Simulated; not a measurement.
## The vacancy V_Ta in LiTaO3 (R3c) at charge 0

Aim: the structure, spin and electronic states of V_Ta in LiTaO3 (R3c) with charge 0. The model is a cell of 80 host atoms with 1 Ta taken out.

Method: plane-wave PAW DFT, PBEsol; relaxation and single points of a defect supercell.

### Step 1. Set-up

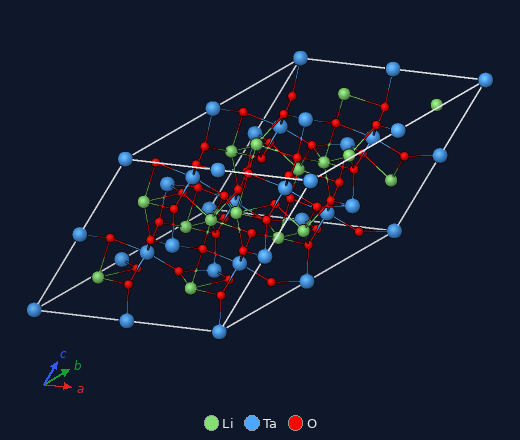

The starting structure, seen from a free direction (lithium green, tantalum blue, oxygen red). Bonds to atoms that aren't drawn are left out. Some periodic images of atoms are drawn too.

The cell holds 79 atoms: 16 Li, 15 Ta and 48 O. Its edges and angles: a = 10.934 Å, b = 10.934 Å, c = 10.934 Å, α = 56.1°, β = 56.1°, γ = 56.1°. It derives from LiTaO3 (space group R3c). Nearest the centre at fractional (0.500, 0.500, 0.500): O55 at 1.92 Å, O67 at 1.92 Å, O36 at 1.92 Å, O29 at 2.06 Å, O48 at 2.06 Å, O14 at 2.06 Å, Li2 at 2.99 Å, Li30 at 3.05 Å.

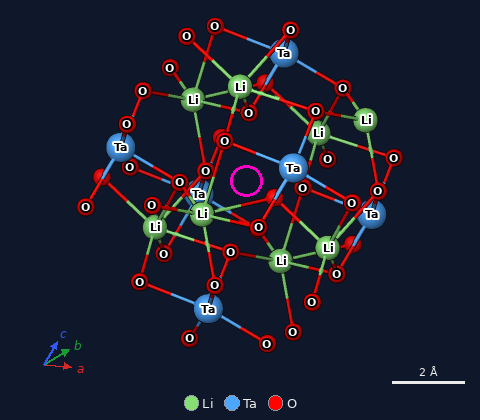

The atoms within 5 Å of the centre. A ring marks the centre wherever it is empty.

As a file:

```xyz
79
Lattice="5.1392 2.9671 9.1830 -5.1392 2.9671 9.1830 0.0000 -5.9342 9.1830" Properties=species:S:1:pos:R:3 pbc="T T T"
Li    0.0000    0.0000    3.8900
Li    0.0000    0.0000   10.7772
Ta    0.0000    0.0000    6.8761
O     0.6359    1.5305    7.8359
O    -0.9262    1.2690    5.5401
O     1.5621    0.1676    5.5401
O    -0.6359   -1.4367    5.5401
O    -1.6434   -0.2145    7.8359
O     1.0075   -1.3160    7.8359
Li    0.0000   -2.9671    8.4815
Li    0.0000   -2.9671   15.3687
Ta    0.0000   -2.9671   18.3549
Ta    0.0000   -2.9671   11.4676
O     0.6359   -1.4367   12.4274
O    -0.9262   -1.6981   10.1316
O     1.5621   -2.7995   10.1316
O    -0.6359   -4.4038   10.1316
O    -1.6434   -3.1816   12.4274
O     1.0075   -4.2831   12.4274
Li   -2.5696    1.4836    8.4815
Li   -2.5696    1.4836   15.3687
Ta   -2.5696    1.4836   18.3549
Ta   -2.5696    1.4836   11.4676
O    -1.9337    3.0140   12.4274
O    -3.4958    2.7526   10.1316
O    -1.0075    1.6512   10.1316
O    -3.2055    0.0469   10.1316
O    -4.2130    1.2690   12.4274
O    -1.5621    0.1676   12.4274
Li   -2.5696   -1.4836   13.0730
Li   -2.5696   -1.4836   19.9602
Ta   -2.5696   -1.4836   22.9464
Ta   -2.5696   -1.4836   16.0591
O    -1.9337    0.0469   17.0189
O    -3.4958   -0.2145   14.7231
O    -1.0075   -1.3160   14.7231
O    -3.2055   -2.9202   14.7231
O    -4.2130   -1.6981   17.0189
O    -1.5621   -2.7995   17.0189
Li    2.5696    1.4836    8.4815
Li    2.5696    1.4836   15.3687
Ta    2.5696    1.4836   18.3549
Ta    2.5696    1.4836   11.4676
O     3.2055    3.0140   12.4274
O     1.6434    2.7526   10.1316
O     4.1317    1.6512   10.1316
O     1.9337    0.0469   10.1316
O     0.9262    1.2690   12.4274
O     3.5771    0.1676   12.4274
Li    2.5696   -1.4836   13.0730
Li    2.5696   -1.4836   19.9602
Ta    2.5696   -1.4836   22.9464
Ta    2.5696   -1.4836   16.0591
O     3.2055    0.0469   17.0189
O     1.6434   -0.2145   14.7231
O     4.1317   -1.3160   14.7231
O     1.9337   -2.9202   14.7231
O     0.9262   -1.6981   17.0189
O     3.5771   -2.7995   17.0189
Li    0.0000    2.9671   13.0730
Li    0.0000    2.9671   19.9602
Ta    0.0000    2.9671   22.9464
Ta    0.0000    2.9671   16.0591
O     0.6359    4.4976   17.0189
O    -0.9262    4.2362   14.7231
O     1.5621    3.1347   14.7231
O    -0.6359    1.5305   14.7231
O    -1.6434    2.7526   17.0189
O     1.0075    1.6512   17.0189
Li    0.0000    0.0000   17.6645
Li    0.0000    0.0000   24.5517
Ta    0.0000    0.0000   27.5379
Ta    0.0000    0.0000   20.6506
O     0.6359    1.5305   21.6104
O    -0.9262    1.2690   19.3146
O     1.5621    0.1676   19.3146
O    -0.6359   -1.4367   19.3146
O    -1.6434   -0.2145   21.6104
O     1.0075   -1.3160   21.6104
```

Screening for the image-charge correction: ε∞ = (5.06, 5.06, 5.17), ε0 = (42.66, 42.66, 37.55), from a response run on this crystal (DFPT, PBEsol) at that run's own cell.

The cell's shortest repeat is 10.3 Å.

Spin is on, and the cell's moment is fixed at 1 μB.

### Step 2. Relaxation, PBEsol

Random displacements of about 0.05 Å break the site symmetry at the start, so that the relaxation can reach a distorted minimum if there is one. Forces are taken at one point at (¼, ¼, ¼). The electron count is odd, so at least one spin is unpaired; this run locks the moment at 1 μB.

A first try with fixed occupations did not converge (80 cycles in all, 3 min). This run has a Fermi–Dirac width of 0.01 eV.

File q0_M1.relax_smeared/input.yaml:

```yaml
crystal:
  lattice:
    - [2.56960308, 1.48356101, 4.59149847]
    - [-2.56960308, 1.48356101, 4.59149847]
    - [0.0, -2.96712207, 4.59149845]
  atoms:
    - { symbol: Li, position: [0.28240328, 0.28240328, 0.28240328] }
    - { symbol: Li, position: [0.78240328, 0.78240328, 0.78240328] }
    - { symbol: Ta, position: [0.99919127, 0.99919127, 0.99919127] }
    - { symbol: Ta, position: [0.49919127, 0.49919127, 0.49919127] }
    - { symbol: O, position: [0.86454189, 0.61706691, 0.22499564] }
    - { symbol: O, position: [0.36454189, 0.72499564, 0.11706691] }
    - { symbol: O, position: [0.72499564, 0.11706691, 0.36454189] }
    - { symbol: O, position: [0.11706691, 0.36454189, 0.72499564] }
    - { symbol: O, position: [0.22499564, 0.86454189, 0.61706691] }
    - { symbol: O, position: [0.61706691, 0.22499564, 0.86454189] }
  supercell: [2, 2, 2]
  defects: [{ vacancy: 2 }]
basis:
  ecutwfc: 420
  xc_grid: 2
hamiltonian:
  xc: pbesol
kpoints:
  mp_grid: { grid: [1, 1, 1], shift: [0.25, 0.25, 0.25] }
magnetization:
  spin_polarized: true
  initial_magnetization: 1
  spin_locking: { lock_magnetization: hard }
scf:
  occupations: { method: fermi_dirac, width: 0.01 }
  max_iter: 80
output:
  forces: true
  charged_corrections:
    epsilon: [5.06, 5.06, 5.17]
    static_epsilon: [42.66, 42.66, 37.55]
relax:
  f_tol: 0.02
  max_steps: 80
  random_displacement: { amplitude: 0.05, seed: 4965 }
checkpoint:
  write: "../q0_M1.relax_smeared.run"
  compress: false
  write_wavefunctions: true
  write_every: 100000
```

On the command line:

```bash
$ dft run input.yaml --threads 4 --pin off --max-ram 14131MiB --backend cpu --events-out ev --progress --plain --runs-dir out
```

Numbers of over 12 decimals in the logs are rounded to 6 here.

What it wrote:

```text
[... repeated set-up lines and file paths are left out, and long positions are rounded to six places ...]
Engine: dft, aarch64-unknown-linux-gnu
Pseudopotentials: kind: paw
Pseudopotential: Li, paw, valence charge 3, recommended cutoff 420 eV (normal), Li.paw
Pseudopotential: Ta, paw, valence charge 13, recommended cutoff 420 eV (normal), Ta.paw
Pseudopotential: O, paw, valence charge 6, recommended cutoff 420 eV (normal), O.paw
Functional definition: PBEsol
  exchange = pbesol_x
  correlation = pbesol_c
Crystal: 79 atoms, lattice volume = 840.170 Å³
Basis set: ecut = 420 eV, 16399 PW (Γ), exchange–correlation on 150×150×150 points (8 copies of the dense FFT grid, shifted against one another)
Bands: 345, of which v1, the nominal top of the filled ones, is band 266 counted from 1 (265 counted from 0)
Symmetry: 1 space group operations
k-points: 1
Non-local potential: Li, projectors of the file, l = 0: 3, l = 1: 2, l = 2: 1
Non-local potential: Ta, projectors of the file, l = 0: 3, l = 1: 2, l = 2: 2, l = 3: 1
Non-local potential: O, projectors of the file, l = 0: 2, l = 1: 2, l = 2: 1
PAW form: soft (Blöchl's): semilocal exchange-correlation on the pseudo side does not see the compensation charge
PAW frozen core: Ta, regenerated for the run's functional, and the local potential with it (the file was generated under x = pbe(κ = 0.804, μ = 0.219515), c = pbe(β = 0.066725))
PAW frozen core: O, regenerated for the run's functional, and the local potential with it (the file was generated under x = pbe(κ = 0.804, μ = 0.219515), c = pbe(β = 0.066725))
PAW one-centre angular grid: Li, 110 points (default); XC on 64 Gauss nodes
PAW one-centre angular grid: Ta, 590 points (default); XC on 64 Gauss nodes
PAW one-centre angular grid: O, 110 points (default); XC on 64 Gauss nodes
Initial density: superposition of atomic densities (chi_scale 0.1, normalization cell, long waves kept (reshape's long-wave potential 0.49 eV rms))
Starting moments: Σ|m| = 1 μB on 79 of 79 sites
Initial wavefunctions: pseudopotential atomic-orbital guess
Functional: x = pbesol(κ = 0.804, μ = 0.123457), c = pbesol(β = 0.046)
SCF iter   1: F=—  HF=-177240.185549 eV  |F-HF|=—  |Δ(HF+E_count)|=         —  Δρ=3.67e-2 (↑3.31e-2 ↓3.67e-2)  dr2=4.72e1  dr2_m=6.54e-1  M=1.000 μB ∫|m|=2.320 μB  β_m=0.30  ethr=3.10e-3  ⟨swp⟩=6.0  Hψ=2592  notcnv=0  defer=132
preconditioner: auto → Resta (q_TF=auto, 2.527 Å⁻¹)  ε∞=5.4  [insulator: Δε(μ)=0.048 eV  Ē_g=11.952 eV  σ=0.010 eV  W_gap=0.83  n_scr=222 (ndim 8)  ℏωp=24.9 eV  f_vac=0.000  D(μ)=16.16/eV (n_scr^D=88)  ε∞_Penn≈5.4]
spin=Collinear: Resta preconditioning applied to the charge; magnetization (m = ρ↑ − ρ↓) channel mixes plain (no charge-response kernel on spin).
SCF iter   2: F=—  HF=-177276.189369 eV  |F-HF|=—  |Δ(HF+E_count)|=    3.60e1  Δρ=2.39e-2 (↑2.14e-2 ↓2.39e-2)  dr2=1.73e1  dr2_m=6.09e-1  M=1.000 μB ∫|m|=2.731 μB  β_m=0.51  ethr=3.10e-3  ⟨swp⟩=2.0  Hψ=1099  notcnv=0  defer=144
SCF iter   3: F=—  HF=-177332.644320 eV  |F-HF|=—  |Δ(HF+E_count)|=    5.65e1  Δρ=1.12e-2 (↑1.12e-2 ↓1.12e-2)  dr2=3.39e0  dr2_m=2.13e-1  M=1.000 μB ∫|m|=3.316 μB  β_m=0.75  ethr=3.10e-3  ⟨swp⟩=3.0  Hψ=1243  notcnv=0  defer=144
SCF iter   4: F=—  HF=-177341.820232 eV  |F-HF|=—  |Δ(HF+E_count)|=    9.18e0  Δρ=5.14e-3 (↑5.14e-3 ↓4.69e-3)  dr2=5.62e-1  dr2_m=6.70e-2  M=1.000 μB ∫|m|=3.703 μB  β_m=0.88  ethr=6.38e-4  ⟨swp⟩=3.0  Hψ=1135  notcnv=0  defer=146
SCF iter   5: F=—  HF=-177341.915427 eV  |F-HF|=—  |Δ(HF+E_count)|=   9.52e-2  Δρ=2.87e-3 (↑2.87e-3 ↓2.66e-3)  dr2=4.12e-2  dr2_m=4.33e-2  M=1.000 μB ∫|m|=3.962 μB  β_m=0.94  ethr=1.06e-4  ⟨swp⟩=3.0  Hψ=1019  notcnv=0  defer=146
SCF iter   6: F=—  HF=-177342.260804 eV  |F-HF|=—  |Δ(HF+E_count)|=         —  Δρ=1.14e-2 (↑1.14e-2 ↓9.06e-3)  dr2=2.81e-1  dr2_m=7.14e-1  M=1.000 μB ∫|m|=4.444 μB  β_m=1.00  ethr=7.76e-6  ⟨swp⟩=3.5  Hψ=1202  notcnv=0  defer=143
Mixer restart at iter 6: flushing history
SCF iter   7: F=—  HF=-177342.062251 eV  |F-HF|=—  |Δ(HF+E_count)|=   1.99e-1  Δρ=3.96e-3 (↑3.07e-3 ↓3.96e-3)  dr2=8.47e-2  dr2_m=6.41e-2  M=1.000 μB ∫|m|=4.587 μB  β_m=0.94  ethr=9.42e-6  ⟨swp⟩=4.0  Hψ=1367  notcnv=0  defer=143
SCF iter   8: F=—  HF=-177342.110810 eV  |F-HF|=—  |Δ(HF+E_count)|=   4.86e-2  Δρ=3.09e-3 (↑3.09e-3 ↓3.05e-3)  dr2=3.95e-2  dr2_m=5.25e-2  M=1.000 μB ∫|m|=4.645 μB  β_m=0.97  ethr=9.42e-6  ⟨swp⟩=3.5  Hψ=1163  notcnv=0  defer=143
SCF iter   9: F=—  HF=-177342.114414 eV  |F-HF|=—  |Δ(HF+E_count)|=   3.60e-3  Δρ=2.62e-3 (↑2.62e-3 ↓2.39e-3)  dr2=3.77e-2  dr2_m=3.46e-2  M=1.000 μB ∫|m|=4.701 μB  β_m=0.98  ethr=7.43e-6  ⟨swp⟩=3.0  Hψ=1096  notcnv=0  defer=143
SCF iter  10: F=—  HF=-177342.118653 eV  |F-HF|=—  |Δ(HF+E_count)|=   4.24e-3  Δρ=1.86e-3 (↑1.77e-3 ↓1.86e-3)  dr2=1.59e-2  dr2_m=1.80e-2  M=1.000 μB ∫|m|=4.744 μB  β_m=0.66  ethr=7.10e-6  ⟨swp⟩=3.0  Hψ=1047  notcnv=0  defer=143
SCF iter  11: F=—  HF=-177342.120308 eV  |F-HF|=—  |Δ(HF+E_count)|=   1.66e-3  Δρ=7.43e-4 (↑7.43e-4 ↓6.78e-4)  dr2=2.46e-3  dr2_m=2.93e-3  M=1.000 μB ∫|m|=4.778 μB  β_m=1.00  ethr=2.99e-6  ⟨swp⟩=2.5  Hψ=1064  notcnv=0  defer=143
SCF iter  12: F=—  HF=-177342.121430 eV  |F-HF|=—  |Δ(HF+E_count)|=   1.12e-3  Δρ=5.72e-4 (↑5.72e-4 ↓4.87e-4)  dr2=1.36e-3  dr2_m=1.41e-3  M=1.000 μB ∫|m|=4.832 μB  β_m=1.00  ethr=4.63e-7  ⟨swp⟩=3.0  Hψ=1488  notcnv=0  defer=143
SCF iter  13: F=—  HF=-177342.121784 eV  |F-HF|=—  |Δ(HF+E_count)|=   3.54e-4  Δρ=2.57e-4 (↑2.57e-4 ↓1.59e-4)  dr2=3.70e-4  dr2_m=2.09e-4  M=1.000 μB ∫|m|=4.814 μB  β_m=1.00  ethr=2.56e-7  ⟨swp⟩=3.0  Hψ=1170  notcnv=0  defer=143
SCF iter  14: F=—  HF=-177342.121860 eV  |F-HF|=—  |Δ(HF+E_count)|=   7.56e-5  Δρ=2.40e-4 (↑2.40e-4 ↓1.90e-4)  dr2=2.48e-4  dr2_m=2.35e-4  M=1.000 μB ∫|m|=4.814 μB  β_m=1.00  ethr=6.97e-8  ⟨swp⟩=2.5  Hψ=1070  notcnv=0  defer=143
SCF iter  15: F=—  HF=-177342.121957 eV  |F-HF|=—  |Δ(HF+E_count)|=   9.73e-5  Δρ=1.46e-4 (↑1.46e-4 ↓8.56e-5)  dr2=7.85e-5  dr2_m=7.23e-5  M=1.000 μB ∫|m|=4.821 μB  β_m=1.00  ethr=4.66e-8  ⟨swp⟩=3.0  Hψ=1070  notcnv=0  defer=143
SCF iter  16: F=—  HF=-177342.122016 eV  |F-HF|=—  |Δ(HF+E_count)|=   5.93e-5  Δρ=1.00e-4 (↑1.00e-4 ↓4.41e-5)  dr2=2.88e-5  dr2_m=3.20e-5  M=1.000 μB ∫|m|=4.827 μB  β_m=1.00  ethr=1.48e-8  ⟨swp⟩=3.0  Hψ=1331  notcnv=0  defer=143
SCF iter  17: F=—  HF=-177342.122044 eV  |F-HF|=—  |Δ(HF+E_count)|=   2.75e-5  Δρ=7.80e-5 (↑7.80e-5 ↓4.24e-5)  dr2=2.04e-5  dr2_m=2.12e-5  M=1.000 μB ∫|m|=4.826 μB  β_m=1.00  ethr=5.43e-9  ⟨swp⟩=3.0  Hψ=1082  notcnv=0  defer=143
[...]
[... the SCF cycles and remarks between the steps are left out from here to the last step ...]
relax step   2: F+E_penalty+E_count = -177344.13564174 eV  Δ(F+E_penalty+E_count) = -2.014e0 eV  max|allowed force component| = 9.431e-1 eV/Å  Δτ_max = 0.1648 Å  (10 SCF iters, dr2 threshold 1.00e-4 eV, accepted)
relax step   3: F+E_penalty+E_count = -177344.66186712 eV  Δ(F+E_penalty+E_count) = -5.262e-1 eV  max|allowed force component| = 4.772e-1 eV/Å  Δτ_max = 0.2000 Å  (10 SCF iters, dr2 threshold 5.56e-5 eV, accepted)
relax step   4: F+E_penalty+E_count = -177344.96347648 eV  Δ(F+E_penalty+E_count) = -3.016e-1 eV  max|allowed force component| = 5.259e-1 eV/Å  Δτ_max = 0.1945 Å  (9 SCF iters, dr2 threshold 2.82e-5 eV, accepted)
relax step   5: F+E_penalty+E_count = -177345.12343670 eV  Δ(F+E_penalty+E_count) = -1.600e-1 eV  max|allowed force component| = 6.831e-1 eV/Å  Δτ_max = 0.0722 Å  (7 SCF iters, dr2 threshold 7.08e-5 eV, accepted)
relax step   6: F+E_penalty+E_count = -177345.17178652 eV  Δ(F+E_penalty+E_count) = -4.835e-2 eV  max|allowed force component| = 9.064e-1 eV/Å  Δτ_max = 0.1951 Å  (7 SCF iters, dr2 threshold 1.00e-4 eV, accepted)
relax step   7: F+E_penalty+E_count = -177345.26234260 eV  Δ(F+E_penalty+E_count) = -9.056e-2 eV  max|allowed force component| = 2.562e-1 eV/Å  Δτ_max = 0.0788 Å  (6 SCF iters, dr2 threshold 1.00e-4 eV, accepted)
relax step   8: F+E_penalty+E_count = -177345.27810232 eV  Δ(F+E_penalty+E_count) = -1.576e-2 eV  max|allowed force component| = 1.249e-1 eV/Å  Δτ_max = 0.0191 Å  (6 SCF iters, dr2 threshold 5.25e-6 eV, accepted)
relax step   9: F+E_penalty+E_count = -177345.28577379 eV  Δ(F+E_penalty+E_count) = -7.671e-3 eV  max|allowed force component| = 5.284e-2 eV/Å  Δτ_max = 0.0338 Å  (7 SCF iters, dr2 threshold 1.25e-6 eV, accepted)
relax step  10: F+E_penalty+E_count = -177345.28683035 eV  Δ(F+E_penalty+E_count) = -1.057e-3 eV  max|allowed force component| = 2.777e-2 eV/Å  Δτ_max = 0.0065 Å  (6 SCF iters, dr2 threshold 4.99e-7 eV, accepted)
SCF iter   1: F=—  HF=-177345.286933 eV  |F-HF|=—  |Δ(HF+E_count)|=         —  Δρ=2.41e-4 (↑2.41e-4 ↓1.85e-4)  dr2=3.32e-4  dr2_m=1.70e-4  M=1.000 μB ∫|m|=5.355 μB  β_m=0.65  ethr=6.00e-7  ⟨swp⟩=4.0  Hψ=1496  notcnv=0  defer=146
SCF iter   2: F=—  HF=-177345.287143 eV  |F-HF|=—  |Δ(HF+E_count)|=   2.10e-4  Δρ=9.11e-5 (↑9.11e-5 ↓7.23e-5)  dr2=6.03e-5  dr2_m=2.77e-5  M=1.000 μB ∫|m|=5.355 μB  β_m=0.65  ethr=6.24e-8  ⟨swp⟩=2.0  Hψ=1085  notcnv=0  defer=146
SCF iter   3: F=—  HF=-177345.287169 eV  |F-HF|=—  |Δ(HF+E_count)|=   2.58e-5  Δρ=1.51e-5 (↑1.51e-5 ↓1.36e-5)  dr2=6.32e-6  dr2_m=5.06e-7  M=1.000 μB ∫|m|=5.355 μB  β_m=0.74  ethr=1.13e-8  ⟨swp⟩=2.0  Hψ=1129  notcnv=0  defer=146
SCF iter   4: F=—  HF=-177345.287169 eV  |F-HF|=—  |Δ(HF+E_count)|=   2.96e-7  Δρ=5.79e-6 (↑5.79e-6 ↓5.75e-6)  dr2=1.12e-6  dr2_m=3.62e-8  M=1.000 μB ∫|m|=5.355 μB  β_m=0.82  ethr=1.19e-9  ⟨swp⟩=2.0  Hψ=979  notcnv=0  defer=146
SCF iter   5: F=—  HF=-177345.287169 eV  |F-HF|=—  |Δ(HF+E_count)|=   1.91e-7  Δρ=1.64e-6 (↑1.64e-6 ↓1.63e-6)  dr2=6.98e-8  dr2_m=4.12e-9  M=1.000 μB ∫|m|=5.355 μB  β_m=0.91  ethr=2.11e-10  ⟨swp⟩=2.0  Hψ=1189  notcnv=0  defer=146
SCF iter   6: F=-177345.287169 eV  HF=-177345.287169 eV  |F-HF|=7.71e-8  |Δ(HF+E_count)|=   1.05e-7  Δρ=1.35e-6 (↑1.23e-6 ↓1.35e-6)  dr2=9.24e-8  dr2_m=9.79e-10  M=1.000 μB ∫|m|=5.355 μB  ethr=1.31e-11  ⟨swp⟩=1.0  Hψ=1887  notcnv=0
SCF 11 converged in 6 iterations: F = -177345.287169 eV  dr2 = 9.24e-8
relax step  11: F+E_penalty+E_count = -177345.28716917 eV  Δ(F+E_penalty+E_count) = -3.388e-4 eV  max|allowed force component| = 1.288e-2 eV/Å  Δτ_max = 0.0038 Å  (6 SCF iters, accepted)
NSCF: frozen V_eff on 1 k-points
the band table was solved once a step of the walk had ended and its energy, with any forces and stress, was formed, with the checks that follow a solve (2818 applications of the Hamiltonian). They found nothing against the state; [...]
SCF converged after 6 iterations
Stability checked in part: among states of this total moment the steps that led to this state did not find it unstable. No probe was made; neither looks for a lower state of another moment (fixed_total_moment; see scf.lower_state_search)
Magnetization: 1.0000 μB (266.0000 up, 265.0000 down)
Absolute magnetization: 5.3619 μB (∫|ρ↑−ρ↓|, with the PAW one-centre terms)
Spin contamination: 1.9990 ħ² per cell (⟨S²⟩ above its minimum at these occupations)
Per-site moments (μB) at R_I (Å): [(-2.8154409013986334e-6, 0.824098), (0.000192535, 0.817812), (-3.501773375568166e-5, 0.787471), [... 76 left out ...]
Free energy (F): -177345.287169 eV
Harris-Foulkes:  -177345.287169 eV  (|F-HF|=7.71e-8)
Internal energy: -177345.287169 eV  (E = F + TS)
E sigma→0 (E₀):  -177345.287169 eV
Fermi energy:    7.427033 (↑ 7.417574, ↓ 7.446619) eV
--- Per-component energies (eV) ---
  E_band       = -4752.421809
  E_kinetic    = 14203.272250
  E_local      = -32766.536388  (includes V_loc(G=0)·N_el)
  E_nonlocal   = 2054.279681
  E_hartree    = 11572.384487
  E_xc         = -6911.640753
  E_vxc        = -7750.831609  (∫ρ·V_xc dr)
  E_paw        = -131722.598747  (= ΣΔE_a)
  E_vpaw       = -3637.497077  (= ΣTr[D̂ρ^β])
  E_aug_tail   = 0.120133  (compensation charges beyond the density's cutoff)
  E_ewald      = -33779.466349
  E_core_change = 4.898517  (= ΣΔE_core)
  E_smearing   = -0.000000  (= −TS)
  E_closure    = 0.000000  (closes the sum)
  Σ components = -177345.287169   (vs F -177345.287169, Δ=0.00e0)
--- Forces (eV/Å), atoms counted from 1 ---
  atom   1  Li     0.00306377    -0.00002945    -0.00131273
  atom   2  Li    -0.00119468     0.00060225     0.00298746
  [... 11 atoms left out ...]
  atom  14  O      0.00209348     0.00261002     0.00014267
  [... 14 atoms left out ...]
  atom  29  O      0.00068186     0.00492703    -0.00533825
  atom  30  Li    -0.00306529    -0.00111790     0.00094823
  [... 5 atoms left out ...]
  atom  36  O      0.00108437    -0.00654378    -0.00238800
  [... 11 atoms left out ...]
  atom  48  O     -0.00139410    -0.00220304    -0.00113035
  [... 1 atom left out ...]
  atom  50  Li     0.00042712     0.00057949     0.00082115
  [... 4 atoms left out ...]
  atom  55  O     -0.00219583     0.00121815    -0.00285300
  [... 4 atoms left out ...]
  atom  60  Li     0.00007835     0.00137389     0.00073918
  [... 6 atoms left out ...]
  atom  67  O      0.00182101    -0.00108093    -0.00086246
  [... 12 atoms left out ...]
  max |Σ_I F_I| component: 5.44e-5 eV/Å
--- Band table (eV) ---
  k-point 0 ↑: bands = ["-59.8099", "-59.8005", "-59.7981", "-59.7832", [... 337 left out ...] "17.5025", "17.5546", "17.6192", "17.6672"]
  k-point 0 ↓: bands = ["-59.8089", "-59.8005", "-59.7986", "-59.7833", [... 337 left out ...] "17.5010", "17.5545", "17.6446", "17.6793"]
--- Relaxed structure (11 steps of the walk, 11 accepted, 0 SCFs on fresh bases) ---
  F+E_penalty+E_count = -177345.28716917 eV   max|allowed force component| = 1.288e-2 eV/Å
  atoms:
    - { symbol: Li, position: [0.143513, 0.139527, 0.145469] }
    - { symbol: Li, position: [0.408170, 0.406397, 0.404624] }
    [... 11 atoms left out ...]
    - { symbol: O, position: [0.439879, 0.265729, 0.611769] }
    [... 14 atoms left out ...]
    - { symbol: O, position: [0.296734, 0.612034, 0.432790] }
    - { symbol: Li, position: [0.169408, 0.627535, 0.632414] }
    [... 5 atoms left out ...]
    - { symbol: O, position: [0.322709, 0.559169, 0.719000] }
    [... 11 atoms left out ...]
    - { symbol: O, position: [0.616455, 0.439631, 0.259703] }
    [... 1 atom left out ...]
    - { symbol: Li, position: [0.638289, 0.154407, 0.637767] }
    [... 4 atoms left out ...]
    - { symbol: O, position: [0.712577, 0.321627, 0.562243] }
    [... 4 atoms left out ...]
    - { symbol: Li, position: [0.627061, 0.643002, 0.154063] }
    [... 6 atoms left out ...]
    - { symbol: O, position: [0.561200, 0.716202, 0.317721] }
    [... 12 atoms left out ...]
```

Elapsed: 6.6 min, on 4 threads of Arm Neoverse V2, shared host; peak memory 3.4 GiB; 26 min of CPU time.

(Continued in part 2 of 2.)

[Logs are printed without paths, hosts, clocks, repeated set-up lines and the standing remarks that a program may print on its own settings, such as how far it seeks lower states.]

[Hosts, paths, dates, database ids (printed as entryN), source tags and the programs' standing remarks are cut or masked in the printed files.]

[A defect's name tells the site on which it was built; relaxed atoms can leave that site.]

[For some hosts the program warned that the k-mesh of the response run may be too coarse for force constants and the static dielectric constant; such warnings are not shown here.]
